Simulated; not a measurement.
# Ca2YI2: what a guessed cell relaxes into, part 3 of 3

Aim: relax a trial structure of Ca2YI2 and see where it ends.

DFT PBE, scalar-relativistic, plane waves, PAW.

**5. Checking the result**

This run ends as converged, with warnings (seeded moment not kept). Its log warns: «the starting moments were not kept: the SCF closed with an absolute magnetisation of 5.5e-6 μB, where they sum to 1 μB in size (5 sites) ...»

In the input, magnetization.spin_polarized is true; magnetization.initial_magnetization is 1. A typed moment is only a start; here the run ends at the energy of the run without it (within 1 meV an atom), so the result stands.

No remedy is needed.

```
    run     ending  energy change  pressure (GPa)  gap (eV)  force (eV/Å)  cycles  time
 step 3  converged              0             0.0      0.00          0.00       -  92 s
altered  converged   0.0 meV/atom             0.0      0.00          0.00      14  42 s
```

With the changed spin polarisation the energy stays within 0.5 meV/atom: no moment survives, so both runs end on the same non-magnetic state.

**6. Relaxation repeated from the relaxed cell**

Contents of input.yaml:

```yaml
crystal:
  lattice:
    - [4.9674912722, -3.0e-09, 0.0]
    - [-2.4837456335, 4.3019736363, 0.0]
    - [0.0, 0.0, 10.371780566]
  atoms:
    - { symbol: Ca, position: [0.0, 0.0, 0.7273204841] }
    - { symbol: Ca, position: [0.0, 0.0, 0.2726795159] }
    - { symbol: "Y", position: [0.6666666667, 0.3333333333, 0.0] }
    - { symbol: I, position: [0.6666666667, 0.3333333333, 0.5] }
    - { symbol: I, position: [0.3333333333, 0.6666666667, 0.0] }
basis:
  ecutwfc: 420
kpoints:
  mp_grid: { grid: [12, 12, 4] }
hamiltonian:
  xc: pbe
scf:
  occupations: { method: gaussian, width: 0.1 }
output:
  forces: true
  stress: true
  eigenvalues: true
  write_density: true
  write_potential: true
  elf: true
  volumetric_format: npy
relax:
  adjacent_minimum: "off"
  f_tol: 0.01
  max_steps: 80
  cell: { stress_tol: 0.05 }
```

Command:

```console
$ dft run input.yaml --threads 1 --pin off --max-ram 2560MiB --backend cpu --events-out ev --progress --plain --runs-dir out
```

Log:

```text
Warning: RAYON_NUM_THREADS=1 ignored (pool sized by the plan → 1); use --threads N
Engine: dft, x86_64-unknown-linux-gnu
Pseudopotentials: kind: paw
Pseudopotential: Ca, paw, valence charge 10, recommended cutoff 420 eV (normal), Ca.paw
Pseudopotential: Y, paw, valence charge 11, recommended cutoff 420 eV (normal), Y.paw
Pseudopotential: I, paw, valence charge 17, recommended cutoff 420 eV (normal), I.paw
Functional definition: PBE
  parameter kappa = 0.804
  parameter beta = 0.06672455060314922
  exchange = pbe_x(kappa = kappa, mu = beta*pi^2/3)
  correlation = pbe_c(beta = beta)
Crystal: 5 atoms, lattice volume = 221.645 Å³
Basis set: ecut = 420 eV, 4301 PW (Γ), exchange–correlation on 72×72×144 points (8 copies of the dense FFT grid, shifted against one another)
Bands: 39, of which v1, the nominal top of the filled ones, is band 33 counted from 1 (32 counted from 0)
Symmetry: 12 space group operations
Space group: P-6m2 (ITA 187), of the structure as read, at distance tolerance 6.1e-5 Å
k-points: 57 of 576 (time reversal used)
Non-local potential: Ca, projectors of the file, l = 0: 3, l = 1: 2, l = 2: 2
Non-local potential: Y, projectors of the file, l = 0: 3, l = 1: 2, l = 2: 2, l = 3: 1
Non-local potential: I, projectors of the file, l = 0: 2, l = 1: 2, l = 2: 2, l = 3: 2
PAW form: soft (Blöchl's): semilocal exchange-correlation on the pseudo side does not see the compensation charge
PAW one-centre angular grid: Ca, 110 points (default); XC on 64 Gauss nodes
PAW one-centre angular grid: Y, 590 points (default); XC on 64 Gauss nodes
PAW one-centre angular grid: I, 590 points (default); XC on 64 Gauss nodes
Initial density: superposition of atomic densities (neutral atoms: chi_scale 0, normalization atom), corrected by the library's trained network
Initial wavefunctions: pseudopotential atomic-orbital guess
Functional: x = pbe(κ = 0.804, μ = 0.2195149727645171), c = pbe(β = 0.06672455060314922)
SCF iter   1: F=—  HF=-22509.836866 eV  |F-HF|=—  |Δ(HF+E_count)|=         —  Δρ=3.86e-3  dr2=2.56e-1  ethr=1.77e-3  ⟨swp⟩=14.2  Hψ=13454  notcnv=0
preconditioner: auto → LDOS  [metal: Δε(μ)=0.006 eV  Ē_g=4.471 eV  σ=0.100 eV  W_gap=0.04  n_scr=36 (ndim 8)  ℏωp=10.3 eV  f_vac=0.033  D(μ)=3.58/eV (n_scr^D=22)  β→1.0]
SCF iter   2: F=—  HF=-22509.809146 eV  |F-HF|=—  |Δ(HF+E_count)|=   2.77e-2  Δρ=2.69e-3  dr2=2.84e-2  ethr=3.93e-4  ⟨swp⟩=3.8  Hψ=4134  notcnv=0  defer=61
SCF iter   3: F=—  HF=-22509.803956 eV  |F-HF|=—  |Δ(HF+E_count)|=   5.19e-3  Δρ=1.01e-3  dr2=3.79e-3  ethr=4.38e-5  ⟨swp⟩=2.0  Hψ=3567  notcnv=0  defer=61
SCF iter   4: F=—  HF=-22509.802917 eV  |F-HF|=—  |Δ(HF+E_count)|=   1.04e-3  Δρ=1.52e-4  dr2=2.00e-4  ethr=5.83e-6  ⟨swp⟩=2.0  Hψ=3271  notcnv=0  defer=61
SCF iter   5: F=—  HF=-22509.802900 eV  |F-HF|=—  |Δ(HF+E_count)|=   1.69e-5  Δρ=4.81e-5  dr2=8.50e-6  ethr=3.08e-7  ⟨swp⟩=3.4  Hψ=4045  notcnv=0  defer=61
SCF iter   6: F=—  HF=-22509.802903 eV  |F-HF|=—  |Δ(HF+E_count)|=   3.32e-6  Δρ=1.80e-5  dr2=1.01e-6  ethr=1.31e-8  ⟨swp⟩=2.0  Hψ=4080  notcnv=0  defer=60
SCF iter   7: F=-22509.802903 eV  HF=-22509.802903 eV  |F-HF|=2.18e-8  |Δ(HF+E_count)|=   2.13e-7  Δρ=3.94e-6  dr2=4.54e-8  ethr=1.54e-10  ⟨swp⟩=21.7  Hψ=20588  notcnv=0
SCF 1 converged in 7 iterations: F = -22509.802903 eV  dr2 = 4.54e-8
relax step   1: F+E_penalty+E_count = -22509.80290317 eV  Δ(F+E_penalty+E_count) = +0.000e0 eV  max|allowed force component| = 9.506e-4 eV/Å  Δτ_max = 0.0000 Å  P = +0.014 GPa  Ω = 221.645 Å³  (7 SCF iters, dr2 threshold 1.00e-7 eV, accepted)
Initial density: handed on by an earlier stage of this run
Initial wavefunctions: pseudopotential atomic-orbital guess (no wavefunctions were taken with the density)
iter 1 solved again at ethr=2.86e-7 eV; its pass at ethr=3.10e-3 eV (dr2=1.86e-4 eV) is discarded
SCF iter   1: F=—  HF=-22509.802904 eV  |F-HF|=—  |Δ(HF+E_count)|=         —  Δρ=4.25e-6  dr2=5.65e-8  ethr=2.86e-7  ⟨swp⟩=6.0  Hψ=20014  notcnv=0
eigensolver tolerance schedule: the retry pair's looser diagonalisation over-reported the residual by 3294.42 of it (diagonalisation noise at 0.44 of the residual, at the tolerance the schedule requests for it); recorded, not acted on — ethr = c·dr2/N_el stays at c = 1.0e-1
preconditioner: auto → LDOS  [metal: Δε(μ)=0.066 eV  Ē_g=4.467 eV  σ=0.100 eV  W_gap=0.34  n_scr=36 (ndim 8)  ℏωp=10.3 eV  f_vac=0.044  D(μ)=2.61/eV (n_scr^D=4)  β→1.0]
SCF iter   2: F=—  HF=-22509.802903 eV  |F-HF|=—  |Δ(HF+E_count)|=   9.90e-7  Δρ=2.31e-6  dr2=1.67e-8  ethr=8.69e-11  ⟨swp⟩=4.2  Hψ=5553  notcnv=0
SCF iter   3: F=—  HF=-22509.802903 eV  |F-HF|=—  |Δ(HF+E_count)|=   1.06e-9  Δρ=1.07e-6  dr2=3.75e-9  ethr=2.56e-11  ⟨swp⟩=2.0  Hψ=3893  notcnv=0
SCF iter   4: F=—  HF=-22509.802903 eV  |F-HF|=—  |Δ(HF+E_count)|=  4.29e-10  Δρ=3.99e-7  dr2=6.68e-10  ethr=5.77e-12  ⟨swp⟩=2.0  Hψ=3502  notcnv=0
SCF iter   5: F=—  HF=-22509.802903 eV  |F-HF|=—  |Δ(HF+E_count)|=  1.82e-11  Δρ=1.46e-7  dr2=8.05e-11  ethr=1.03e-12  ⟨swp⟩=2.0  Hψ=2712  notcnv=0
SCF iter   6: F=-22509.802903 eV  HF=-22509.802903 eV  |F-HF|=7.28e-12  |Δ(HF+E_count)|=  7.28e-12  Δρ=4.76e-8  dr2=9.47e-12  ethr=1.00e-12  ⟨swp⟩=11.5  Hψ=11990  notcnv=0
SCF 2 converged in 6 iterations: F = -22509.802903 eV  dr2 = 9.47e-12
relax step   2: F+E_penalty+E_count = -22509.80290318 eV  Δ(F+E_penalty+E_count) = -8.509e-9 eV  max|allowed force component| = 9.774e-4 eV/Å  Δτ_max = 0.0000 Å  P = +0.014 GPa  Ω = 221.645 Å³  stress off target by 2.72e-2 GPa  SCF on the basis re-selected at this cell (its energy is not comparable with the rows above)  (6 SCF iters)
basis re-selected at this cell: Δ(F+E_penalty+E_count) = -8.509e-9 eV, ΔP = -0.000 GPa vs the last step (what re-selecting the basis moved, of the pressure what is left beyond the Pulay correction that the steps carried, after the strain that the cell walked since its last selection, with what the two solves' SCF thresholds leave and, on support functions, any second-order correction that the steps lacked; it is no measure of the basis error at this ecutwfc). This SCF's stress stands 2.72e-2 GPa from its target on what of the cell is left free (relax.cell.stress_tol is 5.00e-2 GPa) and its largest allowed force component is 9.77e-4 eV/Å (relax.f_tol is 1.00e-2 eV/Å): within both
SCF converged after 6 iterations
Free energy (F): -22509.802903 eV
Harris-Foulkes:  -22509.802903 eV  (|F-HF|=7.28e-12)
Internal energy: -22509.789860 eV  (E = F + TS)
E sigma→0 (E₀):  -22509.796382 eV
Entropy (-TS):   -0.013043 eV (-2.609 meV/atom)
Fermi energy:    6.314422 eV
--- Per-component energies (eV) ---
  E_band       = -1330.493278
  E_kinetic    = 1232.527533
  E_local      = -7300.857422  (includes V_loc(G=0)·N_el)
  E_nonlocal   = -4.295244
  E_hartree    = 3275.434390
  E_xc         = -700.453586
  E_vxc        = -794.045056  (∫ρ·V_xc dr)
  E_paw        = -14174.030305  (= ΣΔE_a)
  E_vpaw       = -1014.691700  (= ΣTr[D̂ρ^β])
  E_aug_tail   = -0.000026  (compensation charges beyond the density's cutoff)
  E_ewald      = -4838.115200
  E_smearing   = -0.013043  (= −TS)
  E_closure    = 0.000000  (closes the sum)
  Σ components = -22509.802903   (vs F -22509.802903, Δ=0.00e0)
--- Forces (eV/Å), atoms counted from 1 ---
  atom   1  Ca    -0.00000000     0.00000000     0.00097736
  atom   2  Ca    -0.00000000     0.00000000    -0.00097736
  atom   3  Y      0.00000000     0.00000000     0.00000000
  atom   4  I      0.00000000     0.00000000     0.00000000
  atom   5  I     -0.00000000     0.00000000     0.00000000
  max |Σ_I F_I| component: 5.55e-17 eV/Å
--- Stress (GPa, compression-positive) ---
        0.007230      -0.000000       0.000000
       -0.000000       0.007230       0.000000
        0.000000       0.000000       0.027232
  P = ⅓ Tr σ = 0.0139 GPa (0.139 kbar)
--- Band table (eV; the first three rows and the last of 57) ---
  k-point 0: bands = ["-40.7599", "-40.7446", "-40.7446", "-40.7350", "-40.7350", "-40.1121", "-40.1121", "-40.1084", "-40.1084", "-40.1054", "-36.9738", "-36.8555", "-36.8555", "-17.8142", "-17.8100", "-17.8065", "-17.8065", "-17.8059", "-17.8059", "-17.0894", "-17.0894", "-16.9305", "-8.6121", "-7.7051", "1.0041", "1.0041", "1.1130", "2.0245", "2.5935", "2.5935", "4.1696", "6.3993", "6.7387", "6.9362", "6.9362", "6.9665", "7.5731", "7.5731", "7.9275"]
  k-point 1: bands = ["-40.7599", "-40.7446", "-40.7446", "-40.7350", "-40.7350", "-40.1121", "-40.1121", "-40.1085", "-40.1085", "-40.1054", "-36.9738", "-36.8556", "-36.8554", "-17.8145", "-17.8097", "-17.8064", "-17.8064", "-17.8060", "-17.8060", "-17.0894", "-17.0894", "-16.9305", "-8.6120", "-7.7052", "1.0044", "1.0044", "1.1822", "1.8688", "2.5925", "2.5925", "4.4689", "6.0914", "6.5568", "6.9522", "6.9522", "7.0754", "7.5973", "7.5973", "7.9856"]
  k-point 2: bands = ["-40.7599", "-40.7446", "-40.7446", "-40.7350", "-40.7350", "-40.1121", "-40.1121", "-40.1085", "-40.1085", "-40.1054", "-36.9738", "-36.8556", "-36.8554", "-17.8147", "-17.8095", "-17.8063", "-17.8063", "-17.8061", "-17.8061", "-17.0894", "-17.0894", "-16.9305", "-8.6119", "-7.7054", "1.0046", "1.0046", "1.2885", "1.6879", "2.5915", "2.5915", "4.9553", "5.5149", "6.6685", "6.9500", "6.9673", "6.9673", "7.6430", "7.6430", "8.0548"]
  k-point 56: bands = ["-40.7592", "-40.7446", "-40.7446", "-40.7359", "-40.7349", "-40.1121", "-40.1121", "-40.1085", "-40.1085", "-40.1053", "-36.9718", "-36.8554", "-36.8553", "-17.8124", "-17.8117", "-17.8108", "-17.8105", "-17.8103", "-17.8096", "-17.1552", "-17.1104", "-16.9274", "-8.2984", "-7.6032", "0.6259", "1.1927", "1.3957", "1.6987", "1.8645", "2.1267", "5.5661", "5.8109", "6.3702", "6.4518", "6.9104", "7.5515", "7.6659", "7.6832", "7.9572"]
--- Relaxed structure (1 steps of the walk, 1 accepted, 1 SCFs on fresh bases) ---
  F+E_penalty+E_count = -22509.80290318 eV   max|allowed force component| = 9.774e-4 eV/Å   (the final SCF, on the basis selected at the relaxed cell)
  cell:  # Å, volume = 221.6451 Å³
    - [4.967491272198453, -3.001110539515374e-9, 0.0]
    - [-2.4837456335001877, 4.301973636301895, 0.0]
    - [0.0, 0.0, 10.371780566]
  atoms:
    - { symbol: Ca, position: [-3.330669073907781e-17, -1.480297366145334e-17, 0.7273204840999999] }
    - { symbol: Ca, position: [-3.330669073907781e-17, -1.480297366145334e-17, 0.27267951589999995] }
    - { symbol: Y, position: [0.6666666666666666, 0.3333333333333332, 0.0] }
    - { symbol: I, position: [0.6666666666666666, 0.3333333333333332, 0.49999999999999994] }
    - { symbol: I, position: [0.33333333333333326, 0.6666666666666666, 0.0] }
```

Wall time 29 s (1 thread of AMD EPYC 9R45 (Zen 5), shared host); peak memory 0.73 GiB.

Step by step:

| step | energy from step 1 (eV/cell) | largest force component (eV/Å) | pressure (GPa) | volume (Å³) |
| --- | --- | --- | --- | --- |
| 1 | 0.0000 | 0.0010 | 0.01 | 221.65 |
| 2 | 0.0000 | 0.0010 | 0.01 | 221.65 |

Step 1 is the start. Step 2 repeats the geometry before it on a plane-wave basis chosen anew for that cell, so its energy need not be comparable with the rows above.

|  | before | after | change |
| --- | --- | --- | --- |
| a (Å) | 4.967 | 4.967 | 0.0 % |
| b (Å) | 4.967 | 4.967 | 0.0 % |
| c (Å) | 10.372 | 10.372 | 0.0 % |
| volume (Å³/atom) | 44.33 | 44.33 | 0.0 % |
| shortest distance (Å) | 2.868 | 2.868 | 0.0 % |
| space group (0.01 Å) | P-6m2 | P-6m2 | same |

Forces and stress were held to the start's 12 operations: a distortion of lower symmetry was not tested.

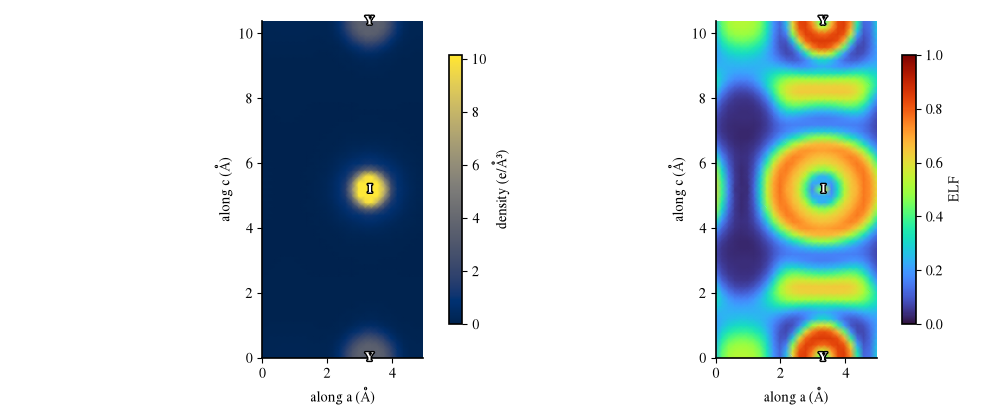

Density (left) and ELF (right) in a lattice plane of the grid's cell (edges 4.97 and 10.37 Å, at 0.333 of the third edge), which holds Y and I. Only atoms in the plane are labelled; the density scale stops at 10.15 e/Å³. Both are smooth fields of the valence electrons: close to the nuclei they are not physical.

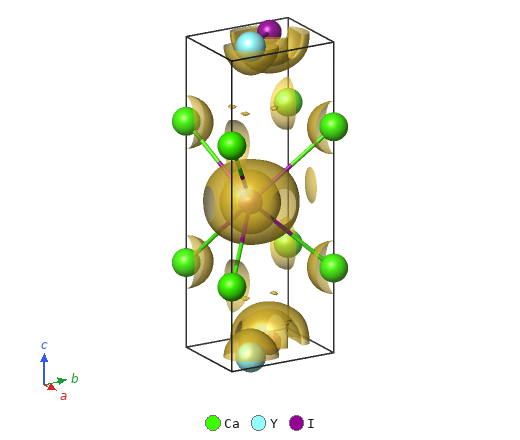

Surface of ELF = 0.67, drawn in one cell.

The highest ELF values outside the cores: 0.78 beside I, off the lines to its neighbours, 1.3 Å from I; 0.73 on the I–Y line, 1.2 Å from I; 0.67 between the atoms, 2.2 Å from Ca.

**7. Results**

This closing draws on all 3 parts. Changes of volume or cell count from the first structure of part 1.

```
                              quantity                                                                        value
symmetry at the end (tolerance 0.05 Å)                                                  space group P-6m2 (No. 187)
                     conventional cell  a = 4.967 Å, b = 4.967 Å, c = 10.372 Å, α = 90.00°, β = 90.00°, γ = 120.00°
                                volume                                                                44.33 Å³/atom
              energy over the elements                                                                -0.32 eV/atom
                       gap on the mesh                                                                 none (metal)
```

The space group P-6m2 (No. 187) is kept, and the volume per atom grows by 17.7 % from the first guess. It lies below the elements, which doesn't yet make it stable: competing phases were not computed in this session. No finished test with a distortion of lower symmetry is shown, so the end may be a saddle point. Spin-orbit coupling is left out for I. The final runs have no spin polarisation, so a magnetic state may lie lower.
